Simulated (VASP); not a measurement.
# ZrO2: O into a neighbouring O vacancy, part 5 of 7

How hard is this move in ZrO2: O into a neighbouring O vacancy? Both ends are relaxed first, then a band of images between them. The start is a cell from a database of measured crystal structures.

VASP 6.6.1; PBEsol; plane waves and PAW (Zr_sv, O).

So far. Step 2 (Relax the host): The run ended after 8 ionic steps, 0.014 eV below its first step, once forces and stress met EDIFFG = -0.03. Step 3 (Relax the start): The run ended after 26 ionic steps, 2.716 eV below its first step, once the forces on the free atoms met EDIFFG = -0.05.

## (4) Relax the end (continued)

OUTCAR, selected parts (step 4):

```text
NELECT = 376

 ion  position               nearest neighbor table
   1  0.583  0.496  0.370-  23 2.05  41 2.08  36 2.12  32 2.13  28 2.18  44 2.27  13 3.38  12 3.39
                            14 3.40   7 3.41   5 3.42   9 3.47  10 3.53
   2  0.082  0.994  0.367-  17 2.06  22 2.09  33 2.14  29 2.15  37 2.16  40 2.23  45 2.28  11 3.34
                            14 3.42   8 3.42   6 3.43  13 3.43  10 3.46   9 3.56
   3  0.082  0.492  0.868-  21 2.02  18 2.09  30 2.14  38 2.16  34 2.16  43 2.23  46 2.26  10 3.34
                            15 3.42  16 3.42   5 3.45   7 3.45  11 3.46  12 3.54
   4  0.580  0.993  0.867-  20 2.06  19 2.06  39 2.14  31 2.17  35 2.18  42 2.25  47 2.27   9 3.33
                            15 3.39   6 3.41  16 3.41  12 3.44   8 3.44  11 3.56
   5  0.876  0.758  0.838-  20 2.07  17 2.08  25 2.10  32 2.11  38 2.15  43 2.24  44 2.29  13 3.33
                            10 3.39   9 3.41   1 3.42  16 3.44   3 3.45  15 3.56
   6  0.370  0.249  0.837-  41 2.08  21 2.09  39 2.10  33 2.16  45 2.18  24 2.20  42 2.25  14 3.38
                            10 3.39   4 3.41   9 3.43   2 3.43  15 3.43  16 3.53
   7  0.375  0.756  0.341-  19 2.04  22 2.06  36 2.16  27 2.18  34 2.18  46 2.26  15 3.37   1 3.41
                            12 3.42  11 3.42   3 3.45  14 3.46  13 3.53
   8  0.875  0.257  0.339-  18 2.06  23 2.10  26 2.14  37 2.15  35 2.15  40 2.22  47 2.24  16 3.31
                            11 3.41   2 3.42  12 3.43   4 3.44  13 3.50  14 3.56
   9  0.421  0.508  0.638-  24 2.01  31 2.08  44 2.14  20 2.16  40 2.20  33 2.23  36 2.29   4 3.33
                            15 3.41   5 3.41   6 3.43   1 3.47  13 3.49   2 3.56
  10  0.916  0.005  0.632-  25 2.06  30 2.06  45 2.10  21 2.17  37 2.25  32 2.25   3 3.34   5 3.39
                             6 3.39  14 3.43  16 3.46   2 3.46   1 3.53
  11  0.917  0.507  0.133-  26 2.04  29 2.07  22 2.12  46 2.14  42 2.17  38 2.27  35 2.28   2 3.34
                            15 3.40   8 3.41   7 3.42   3 3.46  13 3.47   4 3.56
  12  0.417  0.002  0.131-  27 2.04  28 2.10  47 2.13  43 2.14  23 2.17  34 2.20  39 2.28   1 3.39
                            14 3.41   7 3.42   8 3.43   4 3.44  16 3.45   3 3.54
  13  0.130  0.244  0.160-  28 2.01  25 2.07  46 2.13  17 2.14  40 2.20  36 2.21  35 2.26   5 3.33
                             1 3.38   2 3.43  11 3.47   9 3.49   8 3.50   7 3.53
  14  0.625  0.742  0.161-  29 2.05  24 2.07  41 2.14  47 2.15  37 2.24  34 2.25   6 3.38   1 3.40
                            12 3.41   2 3.42  10 3.43   7 3.46   8 3.56
  15  0.626  0.247  0.667-  30 2.08  42 2.09  27 2.12  44 2.12  19 2.16  38 2.22  33 2.26   7 3.37
                             4 3.39  11 3.40   9 3.41   3 3.42   6 3.43   5 3.56
  16  0.124  0.738  0.658-  31 2.02  26 2.06  18 2.09  43 2.18  45 2.20  39 2.26  32 2.26   8 3.31
                             4 3.41   3 3.42   5 3.44  12 3.45  10 3.46   6 3.53
  17  0.008  0.960  0.118-   2 2.06   5 2.08  13 2.14
  18  0.001  0.458  0.615-   8 2.06   3 2.09  16 2.09
  19  0.509  0.954  0.617-   7 2.04   4 2.06  15 2.16
  20  0.663  0.799  0.800-   4 2.06   5 2.07   9 2.16
  21  0.160  0.298  0.802-   3 2.02   6 2.09  10 2.17
  22  0.159  0.789  0.298-   7 2.06   2 2.09  11 2.12
  23  0.659  0.296  0.302-   1 2.05   8 2.10  12 2.17
[...]
46  0.115  0.462  0.104-  13 2.13  11 2.14   7 2.26   3 2.26
  47  0.619  0.964  0.106-  12 2.13  14 2.15   8 2.24   4 2.27

 Found      8 irreducible k-points:

 E-fermi :   5.9605

 k-point     1 :       0.0000    0.0000    0.0000
  band No.  band energies     occupation
    ...
    184       5.1320      2.00000
    185       5.2265      2.00000
    186       5.2572      2.00000
    187       5.4340      2.00000
    188       5.6712      2.00000
    189       8.7916      0.00000
    190       9.4979      0.00000
    191       9.5808      0.00000
    192       9.7459      0.00000
    193       9.7813      0.00000
    ...

 k-point     2 :       0.5000    0.0000   -0.0000
  band No.  band energies     occupation
    ...
    184       5.2239      2.00000
    185       5.2750      2.00000
    186       5.3155      2.00000
    187       5.3410      2.00000
    188       5.4088      2.00000
    189       8.9004      0.00000
    190       9.5118      0.00000
    191       9.5805      0.00000
    192       9.8540      0.00000
    193       9.9085      0.00000
    ...

  Total      -35.8019296    -38.7935869    -38.9582056     -1.0263231      2.9156624      1.0547380
  in kB     -102.4414926   -111.0016411   -111.4726712     -2.9366592      8.3427013      3.0179640
  external PRESSURE =    -108.3052683 kB  Pullay stress =       0.0000000 kB

 POSITION                                       TOTAL-FORCE (eV/Angst)
 -----------------------------------------------------------------------------------
      0.70663      2.46755      3.57749         0.015052      0.009341     -0.015464
      5.96803     -2.85011      3.66597         0.020119      0.002861      0.015959
      6.84912      2.35958     -1.54508        -0.005109      0.007766     -0.020732
      5.93675      2.38829      3.68754        -0.001956      0.010382      0.018977
      3.05537      4.96120      4.12676        -0.006984      0.008189     -0.016145
      3.86463      5.02981     -1.10236        -0.001827      0.005334      0.013920
      3.11663     -0.32681      4.05210         0.006833     -0.003641     -0.025022
     -2.12724      5.00433      4.12809         0.006396     -0.000549     -0.001114
      3.41383      2.79759      1.53062        -0.009922     -0.015535     -0.006294
     -1.58704      8.15133      1.67438         0.004338     -0.025649     -0.003793
     -2.54655      2.80673      6.72413        -0.028172     -0.015482     -0.005414
      2.54893     -2.37940      6.69583         0.021621     -0.012651      0.019795
      1.25722      0.22021      1.08850         0.004844     -0.009505      0.007071
      0.22317      0.12672      6.39805         0.005113      0.012187     -0.013452
      1.22982      5.43271      1.08114         0.010223      0.007352      0.034928
      6.33054      0.23037      1.07392         0.003854      0.012561     -0.005677
     -1.21290      0.83675      9.62027         0.007368      0.007446     -0.023010
      5.62355      0.85849     -0.85631        -0.004017     -0.011382      0.025601
      4.71141      0.90323      4.41506         0.003888      0.011484     -0.002359
      4.22187      3.47711      3.38928        -0.009250      0.002025      0.029562
      5.14687      3.57078     -1.78635        -0.019562     -0.025042      0.009037
      4.25792     -1.75311      3.37242        -0.004960      0.008371      0.004688
     -0.96983      3.50206      3.36850         0.004262     -0.011383     -0.018258
      4.56487      4.34870      0.82307         0.001533      0.000905      0.002757
      5.52606      4.40335     -4.42612        -0.002782     -0.000121      0.015348
     -1.33946      4.30832      6.01021         0.019668      0.001255     -0.017218
     -0.51107      4.36784      0.78623        -0.020129      0.026203      0.008979
      0.04575      1.77141      1.71486        -0.002814      0.028792     -0.010307
     -0.83892      1.71199      7.05618         0.011560      0.001196     -0.010542
      0.03103      6.94652      1.81484        -0.002633      0.022479      0.016247
      5.17148      1.71472      1.77800         0.016743     -0.019848     -0.009398
      1.57091      3.56562      5.15240         0.000620     -0.011607     -0.001080
      2.31941      3.87117     -0.12863         0.009579     -0.006498     -0.017206
      1.48196     -1.28887      5.11287        -0.023052      0.001725      0.000565
     -3.68098      3.87021      5.12922         0.005097     -0.004976     -0.020729
      2.35072      1.26915      2.81179         0.001949     -0.013066      0.013978
     -2.72284      6.47922      2.60013         0.005468      0.002059     -0.006775
      2.37986      6.46392      2.70782         0.002409     -0.005540      0.006505
[...]
-----------------------------------------------------------------------------------
    total drift:                                0.003344     -0.001750      0.000047

  FREE ENERGIE OF THE ION-ELECTRON SYSTEM (eV)
  ---------------------------------------------------
  free  energy   TOTEN  =      -486.7611347145 eV

  energy  without entropy=     -486.7611347145  energy(sigma->0) =     -486.76113471

 total charge
# of ion       s       p       d       tot
------------------------------------------
    1        2.198   6.074   1.447   9.719
    2        2.181   6.058   1.390   9.629
    3        2.179   6.057   1.390   9.626
    4        2.183   6.062   1.396   9.640
    5        2.179   6.054   1.380   9.613
    6        2.175   6.053   1.370   9.599
    7        2.193   6.054   1.499   9.746
    8        2.181   6.058   1.378   9.617
    9        2.181   6.060   1.383   9.623
   10        2.196   6.064   1.470   9.730
   11        2.183   6.062   1.403   9.648
   12        2.182   6.061   1.399   9.642
   13        2.181   6.057   1.393   9.631
   14        2.197   6.061   1.479   9.738
   15        2.181   6.059   1.382   9.621
   16        2.181   6.051   1.407   9.639
   17        1.588   3.515   0.000   5.103
   18        1.587   3.516   0.000   5.103
   19        1.588   3.521   0.000   5.109
   20        1.589   3.531   0.000   5.120
   21        1.591   3.522   0.000   5.113
   22        1.592   3.538   0.000   5.130
   23        1.592   3.543   0.000   5.135
   24        1.593   3.538   0.000   5.131
   25        1.590   3.538   0.000   5.128
   26        1.588   3.522   0.000   5.110
   27        1.588   3.518   0.000   5.107
   28        1.589   3.522   0.000   5.111
   29        1.589   3.533   0.000   5.123
   30        1.589   3.521   0.000   5.110
   31        1.588   3.520   0.000   5.108
   32        1.581   3.486   0.000   5.067
   33        1.581   3.507   0.000   5.088
   34        1.581   3.504   0.000   5.085
   35        1.581   3.519   0.000   5.101
   36        1.579   3.501   0.000   5.081
   37        1.579   3.498   0.000   5.077
[...]
--------------------------------------------------
tot         84.095 206.051  22.567 312.712

[... 6 parts as in an earlier step ...]

[... 5 further parts left out ...]
```

Relaxation path:

| step | energy less that of the first step (eV) | largest force (eV/Å) |
| --- | --- | --- |
| 1 | 0.0000 | 4.8180 |
| 2 | -1.7762 | 2.8157 |
| 3 | -1.9260 | 1.9834 |
| 4 | -2.5079 | 0.7924 |
| 5 | -2.5619 | 0.8727 |
| 6 | -2.7247 | 0.5111 |
| 7 | -2.7247 | 0.5072 |
| 8 | -2.7938 | 0.2960 |
| 9 | -2.7977 | 0.3079 |
| 10 | -2.8245 | 0.1759 |
| 11 | -2.8259 | 0.2285 |
| 12 | -2.8406 | 0.1424 |
| 13 | -2.8409 | 0.1787 |
| 14 | -2.8489 | 0.1115 |
| 15 | -2.8489 | 0.1181 |
| 16 | -2.8535 | 0.0726 |
| 17 | -2.8536 | 0.0872 |
| 18 | -2.8558 | 0.0534 |
| 19 | -2.8558 | 0.0643 |
| 20 | -2.8571 | 0.0371 |

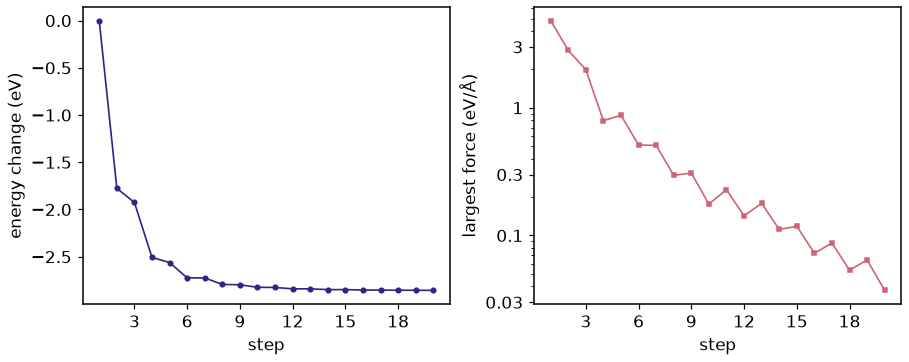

Energy and largest force along the relaxation.

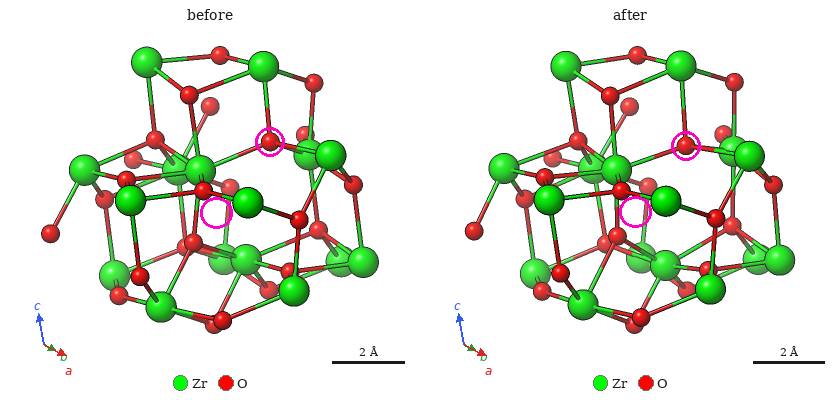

Before and after: the atoms that start within 5 Å of the centre. O32, which moves most, is ringed if it is among them. A ring with no atom in it marks the empty centre.

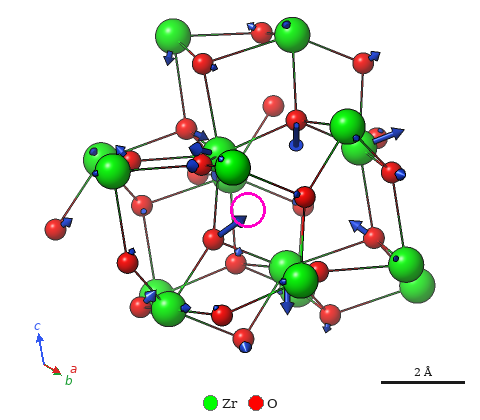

Displacements in the relaxation near the centre, exaggerated; the longest in the cell stands for 0.33 Å. A ring marks the centre wherever it is empty.

The atoms that moved most (Å):

| atom | dx | dy | dz | length |
| --- | --- | --- | --- | --- |
| O32 | 0.105 | -0.309 | 0.062 | 0.332 |
| O41 | 0.218 | 0.042 | 0.106 | 0.246 |
| Zr10 | 0.099 | 0.115 | 0.150 | 0.213 |
| Zr14 | -0.161 | -0.102 | 0.086 | 0.209 |
| Zr1 | -0.130 | 0.090 | -0.134 | 0.207 |
| Zr7 | 0.089 | -0.119 | -0.067 | 0.163 |
| O37 | 0.028 | 0.013 | -0.137 | 0.140 |
| O21 | 0.021 | 0.113 | 0.033 | 0.119 |

Numbers from this step:

```
electronic cycles              : 224
free energy (TOTEN)            : -486.7611 eV
Fermi energy                   : 5.960 eV
gap on the k-mesh              : 3.120 eV
least direct gap on the k-mesh : 3.120 eV
```

The run ended after 20 ionic steps, 2.857 eV below its first step, once the forces on the free atoms met EDIFFG = -0.05.

Measured cost of this study's runs, whether or not they are used above (VASP, PBEsol), all on 6 MPI ranks of Intel Xeon 6975P-C (Granite Rapids), shared host:

| run | formula | atoms | charge | k-mesh | cutoff | runs | wall time |
| --- | --- | --- | --- | --- | --- | --- | --- |
| cell relaxation | ZrO2 | 12 | 0 | 3×3×3 | 520 eV | 1 | 32 s |
| relaxation of atoms | Zr16O31 | 47 | +2 | 2×2×2 | 400 eV | 2 | 23 to 25 min each |
| nudged elastic band | Zr16O31 | 47 | +2 | 2×2×2 | 400 eV | 1 | 28 min |

[end of part 5 of 7]

[Lines on the potential files, build, host, timing and source positions are cut from VASP's logs without a mark.]

[Logs are printed without paths, hosts, clocks, repeated set-up lines and the standing remarks that a program may print on its own settings, such as how far it seeks lower states.]

[Hosts, paths, dates, database ids (printed as entryN), source tags and the programs' standing remarks are cut or masked in the printed files.]

[Runs that stopped without an error message from VASP are left out.]
